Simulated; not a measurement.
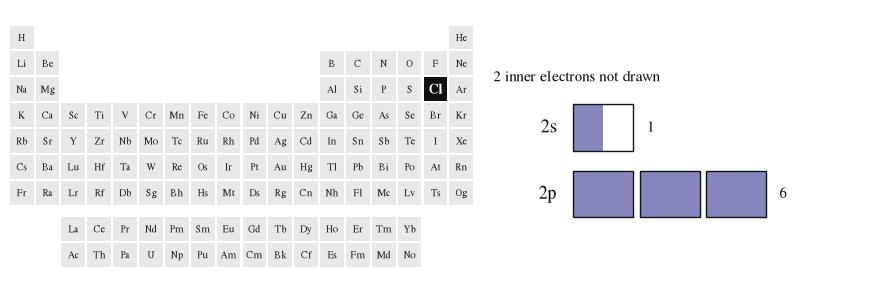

Left, the place of chlorine in the periodic table; right, the outer shells as the input fills them: a box for each of the 2l + 1 orbitals, shaded by the share of the shell that is filled, with the electron count at the right.

# Cl⁸⁺: atomic calculation

System: Cl⁸⁺ (Z = 17, 9 electrons) in the configuration [He] 2s1 2p6 (high spin).
Method: scalar-relativistic Kohn-Sham, PBE, spin-polarised, spherical densities, finite nucleus (the in-house radial solver).

The input:
```
Z 17
configuration [He] 2s1 2p6
relativity scalar-relativistic
functional pbe,pbe
spin polarised
nucleus finite rms 3.3654 fm
c 137.035999084
```

Energies in input and log are in hartree, lengths in bohr (the nuclear radius in fm).

Log:
```
1s      1   1.0000        -108.64828833
2s      1   1.0000         -15.99039854
2p      1   3.0000         -13.83943463
1s      2   1.0000        -108.56048944
2s      2   0.0000         -15.81632841
2p      2   3.0000         -13.68475042
Etot -431.4533821151657
Ekin 433.6532257911427
Encl -964.4975609134123
Eh 122.34381098614833
Exc -22.95285797904458
err 6.353558950536914e-10
it 18
```

Orbitals:

```csv
orbital,occupation,energy (eV),⟨r⟩ (bohr),outer maximum (bohr)
1s up,1,−2956.5,0.09084,0.0594
1s down,1,−2954.1,0.09087,0.0594
2s up,1,−435.121,0.4298,0.356
2s down,0,−430.384,0.4310,0.356
2p up,3,−376.590,0.3881,0.295
2p down,3,−372.381,0.3888,0.294
```

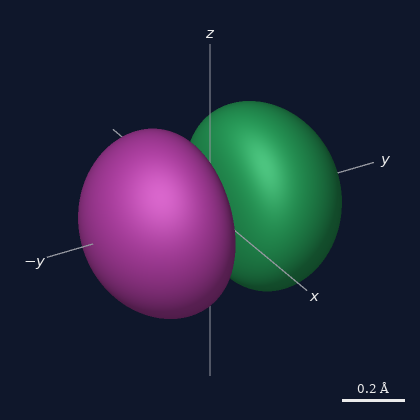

The 2p(y) orbital of up spin. The radial function comes from the spherical calculation and is multiplied by a real spherical harmonic; the overall sign is chosen so that the largest lobe of P(r) is positive; at the scalar-relativistic level it is the large component. The surface of constant |ψ| that holds about 95 % of the electron is drawn, green where ψ is positive and pink where it is negative. It has the nodal plane xz and no radial node. The maximum of P² lies at 0.295 bohr, ⟨r⟩ = 0.388 bohr, 90 % of the charge lies within 0.638 bohr, and the eigenvalue is −376.6 eV, with 3 electrons in the shell for this spin.

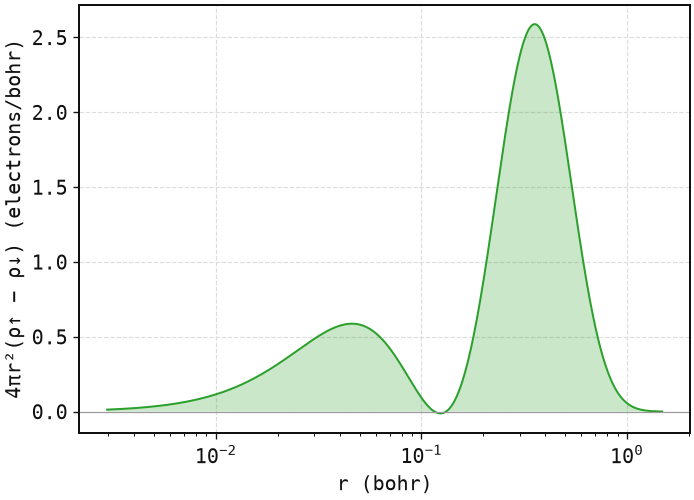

The radial spin density. The curve integrates to 1 unpaired electron, held by 2s (+1). Its largest value, 2.59 electrons/bohr, lies near r = 0.36 bohr. Regions of the opposite sign are negligible.

Key numbers:

- outcome: converged
- total energy: −431.453382 hartree
- kinetic energy: 433.653226 hartree
- electron–nucleus energy: −964.497561 hartree
- Hartree energy: 122.343811 hartree
- exchange–correlation energy: −22.952858 hartree
- radius at density 0.001 e/bohr³: 1.35 bohr
- SCF iterations: 18
- hardware: 1 CPU thread, shared host

Run time: the run behind this took 0.14 s of wall time on one thread (processor not recorded).
